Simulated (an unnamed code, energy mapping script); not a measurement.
**CrB2: energy mapping under PBE**

Aim: the exchange couplings of CrB2 from the energies of a few collinear orders, and the ordering temperature that they give.

Method: PBE; plane waves, collinear spin, no spin–orbit coupling, in the unnamed code.

Experimental background.

For CrB2, hexagonal C32 (AlB2-type) (float-zoned single crystal, 99% 11B enriched), “Low-temperature properties of single-crystal CrB2” (2014, arxiv:1412.1629) gives, by specific heat: ordering temperature (Neel temperature, entropy-conserving construction) 88.5 K [from entropy-conserving construction; transition width roughly ±1.5 K].

Report form: the programs' logs are mostly left out.

In doubt: warnings of the run leave room for a lower electronic state (steps 7, 10), so energies may not be the lowest and differences between runs may mislead.

**1. The starting structure**

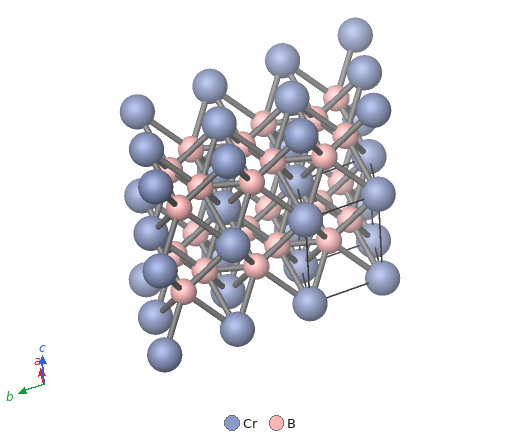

Start, viewed from a free direction; chromium light blue, boron pink. 2×3×2 cells are drawn. Some periodic images of atoms are drawn too.

As a file:

```cif
data_structure
_symmetry_space_group_name_H-M 'P 1'
_symmetry_Int_Tables_number 1
_cell_length_a 2.9700
_cell_length_b 2.9700
_cell_length_c 3.0700
_cell_angle_alpha 90.000
_cell_angle_beta 90.000
_cell_angle_gamma 120.000
_cell_volume 23.45
loop_
_atom_site_label
_atom_site_type_symbol
_atom_site_fract_x
_atom_site_fract_y
_atom_site_fract_z
_atom_site_occupancy
Cr1 Cr 0.00000 0.00000 0.00000 1
B2 B 0.33333 0.66667 0.50000 1
B3 B 0.66667 0.33333 0.50000 1
```

No correction acts on the open shell here, which makes this the cheap baseline.

**2. A first run with parallel moments**

One run in the crystal's own cell, under PBE with U = 3.15 eV on Cr d, ortho-atomic projectors, shows which elements keep a moment. Transition or f elements with 0.3 μB or more enter the spin model; moments induced on other atoms do not.

File input.yaml:

```yaml
crystal:
  lattice:
    - [2.97, 0.0, 0.0]
    - [-1.485, 2.572095449, 0.0]
    - [0.0, 0.0, 3.07]
  atoms:
    - { symbol: Cr, position: [0.0, 0.0, 0.0], spin: 2.5 }
    - { symbol: B, position: [0.333333333, 0.666666667, 0.5] }
    - { symbol: B, position: [0.666666667, 0.333333333, 0.5] }
magnetization:
  spin_polarized: true
kpoints:
  mp_grid: { grid: [15, 15, 13] }
hamiltonian:
  xc: pbe
  hubbard:
    sites: [{ species: Cr, l: d, u_eff: 3.15 }]
    projectors: ortho-atomic
scf:
  occupations: { method: fermi_dirac, width: 0.1 }
output:
  eigenvalues: true
```

Command:

```bash
dft run input.yaml --threads 4 --pin off --max-ram 8192MiB --backend cpu --events-out ev --progress --plain --runs-dir out
```

Wall time 6.2 s (4 threads of Arm Neoverse N1, shared host); peak memory 0.42 GiB; 22 s of CPU time.

Spin moment in the sphere by atom:

```
atom  spin moment in the sphere (μB)
 Cr1                            2.41
  B2                           -0.07
  B3                           -0.07
```

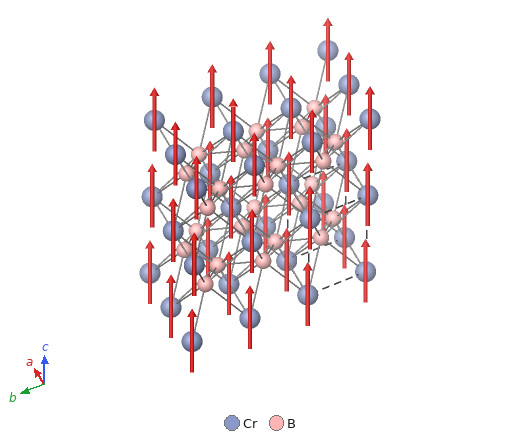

Spin moment in the sphere as arrows, the longest 2.41 μB. Up and down stand for the sign. Arrows give size and sign along the axis of quantisation, drawn up and down the page. 2×3×2 cells are drawn. Some periodic images of atoms are drawn too.

The run ends ferromagnetic; Cr carries the moments.

**3. Parallel start in cell A (6 atoms)**

The parallel order is the zero of energy for this cell and mesh.

File input.yaml:

```yaml
crystal:
  lattice:
    - [2.97, 0.0, 0.0]
    - [1.485, -2.572095449, -3.07]
    - [1.485, 2.572095449, -3.07]
  atoms:
    - { symbol: Cr, position: [0.0, 0.0, 0.0], spin: 2.5 }
    - { symbol: Cr, position: [0.5, 0.5, 0.5], spin: 2.5 }
    - { symbol: B, position: [0.25, 0.416666667, 0.083333334] }
    - { symbol: B, position: [0.75, 0.916666666, 0.583333333] }
    - { symbol: B, position: [0.75, 0.583333334, 0.916666666] }
    - { symbol: B, position: [0.25, 0.083333334, 0.416666666] }
magnetization:
  spin_polarized: true
kpoints:
  mp_grid: { grid: [14, 14, 14] }
hamiltonian:
  xc: pbe
scf:
  occupations: { method: fermi_dirac, width: 0.1 }
output:
  eigenvalues: true
  write_density: true
  write_potential: true
  elf: true
  volumetric_format: npy
```

It took 55 s on 4 threads; peak memory 1 GiB.

Spin moment in the sphere by atom:

```
atom  spin moment in the sphere (μB)
 Cr1                            1.15
 Cr2                            1.15
  B3                           -0.01
  B4                           -0.01
  B5                           -0.01
  B6                           -0.01
```

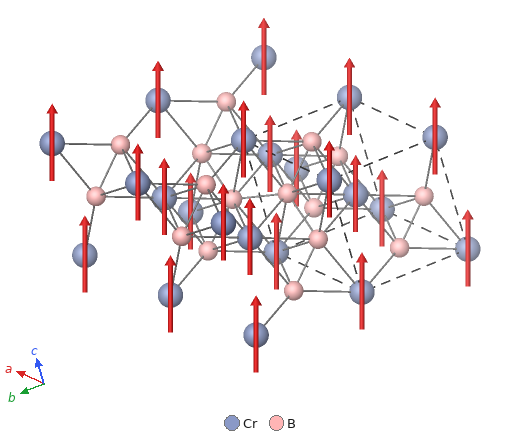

Spin moment in the sphere as arrows, the longest 1.15 μB. Up and down stand for the sign. Arrows give size and sign along the axis of quantisation, drawn up and down the page. 2×2×1 cells are drawn. Some periodic images of atoms are drawn too.

The run ends ferromagnetic.

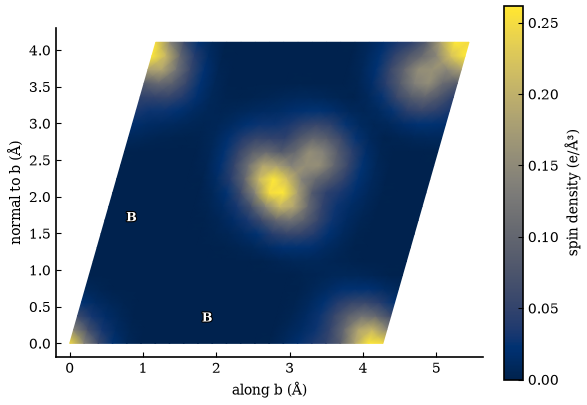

Spin density in the bc plane at fractional x = 0.250, with atoms of B within 0.2 Å of it.

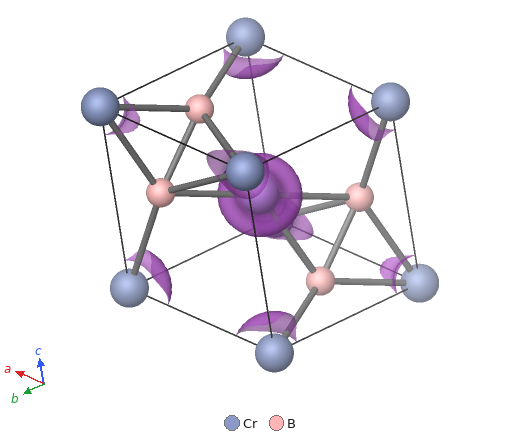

Surface of spin density = 0.19 e/Å³, which holds about 70 % of the integral of its size.

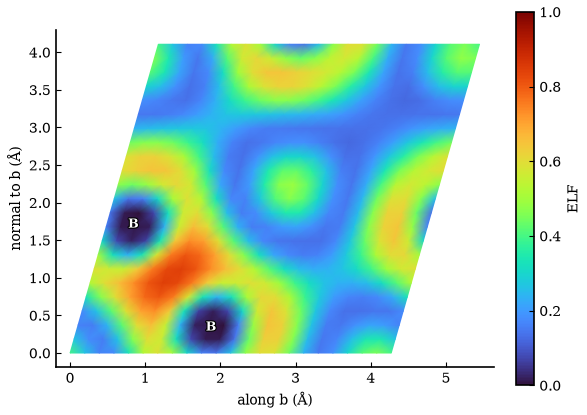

ELF in the bc plane at fractional x = 0.250, with atoms of B within 0.2 Å of it. It is the smooth field of the valence electrons, not physical close to the nuclei.

**4. Compensated +− start in cell A (6 atoms)**

This order reverses 4 of the 6 neighbours at 2.97 Å, 2 of the 2 neighbours at 3.07 Å and 4 of the 12 neighbours at 4.27 Å, counted for an average magnetic atom.

input.yaml: that of step 3 with these lines changed.

```diff
@@ -7,3 +7,3 @@
     - { symbol: Cr, position: [0.0, 0.0, 0.0], spin: 2.5 }
-    - { symbol: Cr, position: [0.5, 0.5, 0.5], spin: 2.5 }
+    - { symbol: Cr, position: [0.5, 0.5, 0.5], spin: -2.5 }
     - { symbol: B, position: [0.25, 0.416666667, 0.083333334] }
```

Wall time 67 s (4 threads); peak memory 1.1 GiB; 4.4 min of CPU time.

Spin moment in the sphere by atom:

```
atom  spin moment in the sphere (μB)
 Cr1                            1.27
 Cr2                           -1.27
  B3                            0.00
  B4                            0.00
  B5                            0.00
  B6                            0.00
```

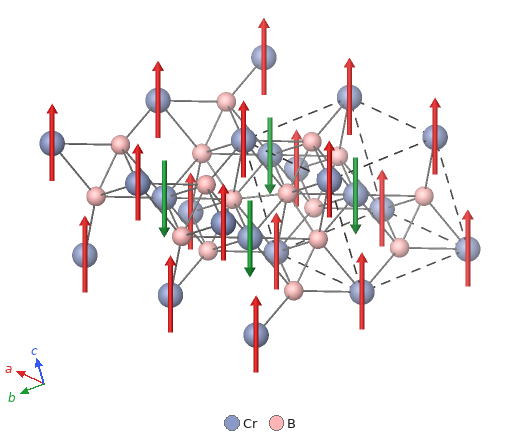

Spin moment in the sphere as arrows, the longest 1.27 μB. Up and down stand for the sign. Arrows give size and sign along the axis of quantisation, drawn up and down the page. The two directions have two colours. 2×2×1 cells are drawn. Some periodic images of atoms are drawn too.

The run ends antiferromagnetic, 7.63 meV a magnetic atom above the parallel order of its cell (energies taken at zero occupation width, not the printed F).

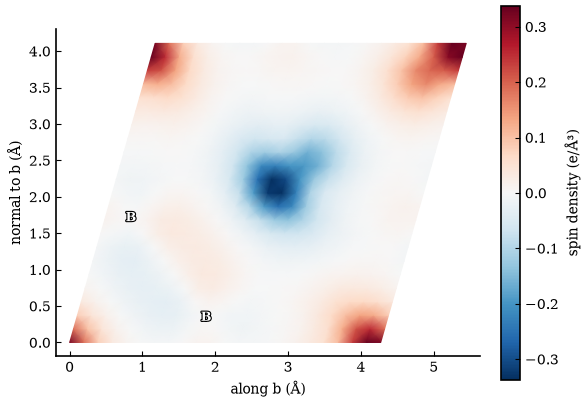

Spin density in the bc plane at fractional x = 0.250, with atoms of B within 0.2 Å of it.

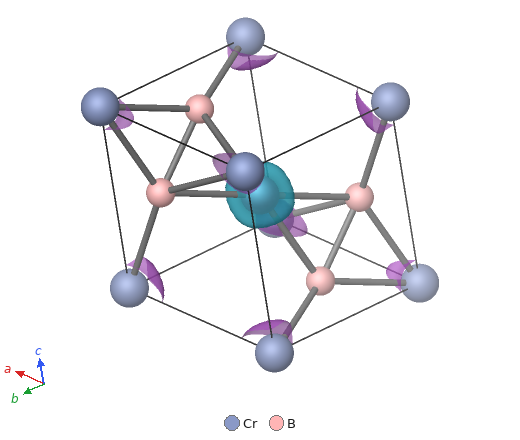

Surfaces of spin density = ±0.43 e/Å³, which hold about 50 % of the integral of its size. The two colours are the two signs.

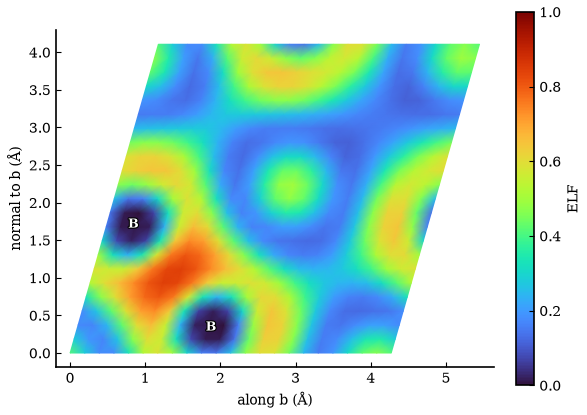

ELF in the bc plane at fractional x = 0.250, with atoms of B within 0.2 Å of it. It is the smooth field of the valence electrons, not physical close to the nuclei.

**5. Order 3: parallel, cell B of 6 atoms**

The parallel order again, as the reference for this cell.

This run holds the same structure in another cell (b 4.272 → 2.970 Å, c 4.272 → 6.140 Å, α 74.0 → 90.0°, β 69.7 → 90.0°, γ 69.7 → 120.0°).

File input.yaml:

```yaml
crystal:
  lattice:
    - [2.97, 0.0, 0.0]
    - [-1.485, 2.572095449, 0.0]
    - [0.0, 0.0, 6.14]
  atoms:
    - { symbol: Cr, position: [0.0, 0.0, 0.0], spin: 2.5 }
    - { symbol: Cr, position: [0.0, 0.0, 0.5], spin: 2.5 }
    - { symbol: B, position: [0.333333333, 0.666666667, 0.25] }
    - { symbol: B, position: [0.333333333, 0.666666667, 0.75] }
    - { symbol: B, position: [0.666666667, 0.333333333, 0.25] }
    - { symbol: B, position: [0.666666667, 0.333333333, 0.75] }
magnetization:
  spin_polarized: true
kpoints:
  mp_grid: { grid: [15, 15, 7] }
hamiltonian:
  xc: pbe
scf:
  occupations: { method: fermi_dirac, width: 0.1 }
output:
  eigenvalues: true
```

Run time: 15 s. Hardware: 4 threads; peak memory 0.52 GiB.

The run ends ferromagnetic. For each magnetic atom its energy differs from the parallel run of the first cell by -0.16 meV, an error that one common reference would have brought in.

**6. Order 4: compensated +−, cell B of 6 atoms**

This order reverses 0 of the 6 neighbours at 2.97 Å, 2 of the 2 neighbours at 3.07 Å and 12 of the 12 neighbours at 4.27 Å, counted for an average magnetic atom.

input.yaml: that of step 5 with these lines changed.

```diff
@@ -7,3 +7,3 @@
     - { symbol: Cr, position: [0.0, 0.0, 0.0], spin: 2.5 }
-    - { symbol: Cr, position: [0.0, 0.0, 0.5], spin: 2.5 }
+    - { symbol: Cr, position: [0.0, 0.0, 0.5], spin: -2.5 }
     - { symbol: B, position: [0.333333333, 0.666666667, 0.25] }
```

Wall time 17 s (4 threads); peak memory 0.53 GiB; 63 s of CPU time.

The run ends antiferromagnetic, 27.60 meV a magnetic atom above the parallel order of its cell (energies taken at zero occupation width, not the printed F).

**7. Parallel start in cell C (6 atoms)**

A new cell needs its own zero of energy.

This run holds the same structure in another cell (b 2.970 → 3.070 Å, c 6.140 → 5.144 Å, γ 120.0 → 90.0°).

input.yaml, the sections that differ from step 6:

```yaml
crystal:
  lattice:
    - [-2.97, 0.0, 0.0]
    - [0.0, 0.0, -3.07]
    - [0.0, -5.144190898, 0.0]
  atoms:
    - { symbol: Cr, position: [0.5, 0.0, 0.5], spin: 2.5 }
    - { symbol: Cr, position: [0.0, 0.0, 0.0], spin: 2.5 }
    - { symbol: B, position: [0.500000001, 0.5, 0.166666666] }
    - { symbol: B, position: [0.0, 0.5, 0.666666666] }
    - { symbol: B, position: [0.0, 0.5, 0.333333334] }
    - { symbol: B, position: [0.499999999, 0.5, 0.833333334] }
kpoints:
  mp_grid: { grid: [13, 13, 8] }
# magnetization, hamiltonian, scf, output: as in step 6
```

Run time: 32 s. Hardware: 4 threads; peak memory 0.73 GiB; 2 min of CPU time.

The run ends ferromagnetic. For each magnetic atom its energy differs from the parallel run of the first cell by -0.29 meV, an error that one common reference would have brought in.

**8. Order 6: compensated +−, cell C of 6 atoms**

This order reverses 4 of the 6 neighbours at 2.97 Å, 0 of the 2 neighbours at 3.07 Å and 8 of the 12 neighbours at 4.27 Å, counted for an average magnetic atom.

input.yaml: that of step 7 with these lines changed.

```diff
@@ -7,3 +7,3 @@
     - { symbol: Cr, position: [0.5, 0.0, 0.5], spin: 2.5 }
-    - { symbol: Cr, position: [0.0, 0.0, 0.0], spin: 2.5 }
+    - { symbol: Cr, position: [0.0, 0.0, 0.0], spin: -2.5 }
     - { symbol: B, position: [0.500000001, 0.5, 0.166666666] }
```

Wall time 18 s (4 threads); peak memory 0.71 GiB.

The run ends antiferromagnetic, 45.66 meV a magnetic atom below the parallel order of its cell (energies taken at zero occupation width, not the printed F).

**9. Parallel start in cell D (9 atoms)**

File input.yaml:

```yaml
crystal:
  lattice:
    - [1.485, -2.572095449, -3.07]
    - [-2.97, 0.0, -3.07]
    - [1.485, 2.572095449, -3.07]
  atoms:
    - { symbol: Cr, position: [0.666666667, 0.666666667, 0.666666667], spin: 2.5 }
    - { symbol: Cr, position: [0.333333333, 0.333333333, 0.333333333], spin: 2.5 }
    - { symbol: Cr, position: [0.0, 0.0, 0.0], spin: 2.5 }
    - { symbol: B, position: [0.166666666, 0.5, 0.833333333] }
    - { symbol: B, position: [0.833333333, 0.166666667, 0.5] }
    - { symbol: B, position: [0.5, 0.833333334, 0.166666667] }
    - { symbol: B, position: [0.5, 0.166666666, 0.833333333] }
    - { symbol: B, position: [0.166666667, 0.833333333, 0.5] }
    - { symbol: B, position: [0.833333334, 0.5, 0.166666667] }
magnetization:
  spin_polarized: true
kpoints:
  mp_grid: { grid: [10, 10, 10] }
hamiltonian:
  xc: pbe
scf:
  occupations: { method: fermi_dirac, width: 0.1 }
output:
  eigenvalues: true
```

Elapsed: 40 s, on 4 threads; peak memory 0.78 GiB.

The run ends ferromagnetic. For each magnetic atom its energy differs from the parallel run of the first cell by -0.19 meV, an error that one common reference would have brought in.

**10. Run 8 (uncompensated ++−; cell D, 9 atoms)**

This order reverses 4 of the 6 neighbours at 2.97 Å, 1.33 of the 2 neighbours at 3.07 Å and 4 of the 12 neighbours at 4.27 Å, counted for an average magnetic atom.

input.yaml: that of step 9 with these lines changed.

```diff
@@ -8,3 +8,3 @@
     - { symbol: Cr, position: [0.333333333, 0.333333333, 0.333333333], spin: 2.5 }
-    - { symbol: Cr, position: [0.0, 0.0, 0.0], spin: 2.5 }
+    - { symbol: Cr, position: [0.0, 0.0, 0.0], spin: -2.5 }
     - { symbol: B, position: [0.166666666, 0.5, 0.833333333] }
```

Elapsed: 3.5 min, on 4 threads; peak memory 2.1 GiB; 14 min of CPU time.

The run ends ferrimagnetic, 17.30 meV a magnetic atom above the parallel order of its cell (energies taken at zero occupation width, not the printed F).

**11. Parallel start in cell E (9 atoms)**

This run holds the same structure in another cell (a 4.272 → 2.970 Å, b 4.272 → 2.970 Å, c 4.272 → 9.210 Å, α 74.0 → 90.0°, β 74.0 → 90.0°, γ 74.0 → 120.0°).

File input.yaml:

```yaml
crystal:
  lattice:
    - [2.97, 0.0, 0.0]
    - [-1.485, 2.572095449, 0.0]
    - [0.0, 0.0, 9.21]
  atoms:
    - { symbol: Cr, position: [0.0, 0.0, 0.0], spin: 2.5 }
    - { symbol: Cr, position: [0.0, 0.0, 0.333333333], spin: 2.5 }
    - { symbol: Cr, position: [0.0, 0.0, 0.666666667], spin: 2.5 }
    - { symbol: B, position: [0.333333333, 0.666666667, 0.166666667] }
    - { symbol: B, position: [0.333333333, 0.666666667, 0.5] }
    - { symbol: B, position: [0.333333333, 0.666666667, 0.833333333] }
    - { symbol: B, position: [0.666666667, 0.333333333, 0.166666667] }
    - { symbol: B, position: [0.666666667, 0.333333333, 0.5] }
    - { symbol: B, position: [0.666666667, 0.333333333, 0.833333333] }
magnetization:
  spin_polarized: true
kpoints:
  mp_grid: { grid: [15, 15, 5] }
hamiltonian:
  xc: pbe
scf:
  occupations: { method: fermi_dirac, width: 0.1 }
output:
  eigenvalues: true
```

Run time: 25 s. Hardware: 4 threads; peak memory 0.65 GiB; 96 s of CPU time.

The run ends ferromagnetic. For each magnetic atom its energy differs from the parallel run of the first cell by -0.01 meV, an error that one common reference would have brought in.

[end of part 1 of 2]

[Logs and program files are shortened in this print: banners, set-up blocks, solver, clock and traceback lines can be left out without a mark of their own.]

[Logs are printed without paths, hosts, clocks, repeated set-up lines and the standing remarks that a program may print on its own settings, such as how far it seeks lower states.]

[Hosts, paths, dates, database ids (printed as entryN), source tags and the programs' standing remarks are cut or masked in the printed files.]

[Where a cell is said to come from a database of computed structures, the database is the Materials Project.]
